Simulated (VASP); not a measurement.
# EuCd₂As₂ seen along its three axes

EuCd₂As₂ in the trigonal space group P3̄m1, a = 4.498 Å and c = 7.242 Å. This is the relaxed structure, by PBE in VASP.

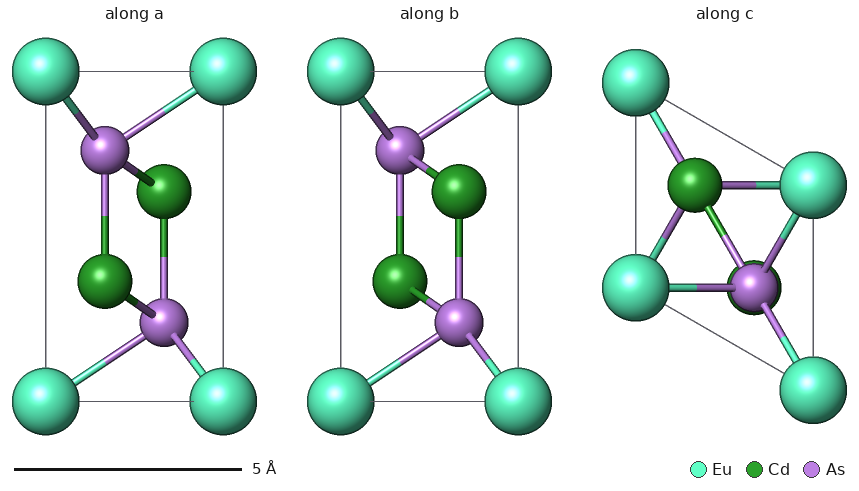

Down c the outline of the cell is a rhombus with angles of 60° and 120°, 4.50 Å on a side. The other two views show the cell's height c = 7.24 Å.

Atoms that lie behind one another merge in such a view: the 12 balls drawn show at 8 places down a, 8 places down b and 6 places down c.

Measured cost: 11 min on 8 MPI ranks of Intel Xeon 6975P-C (Granite Rapids), shared host (VASP, cell relaxation, PBE, spin-polarised, EuCd2As2, 5 atoms, k-mesh 9×9×6, cutoff 450 eV).
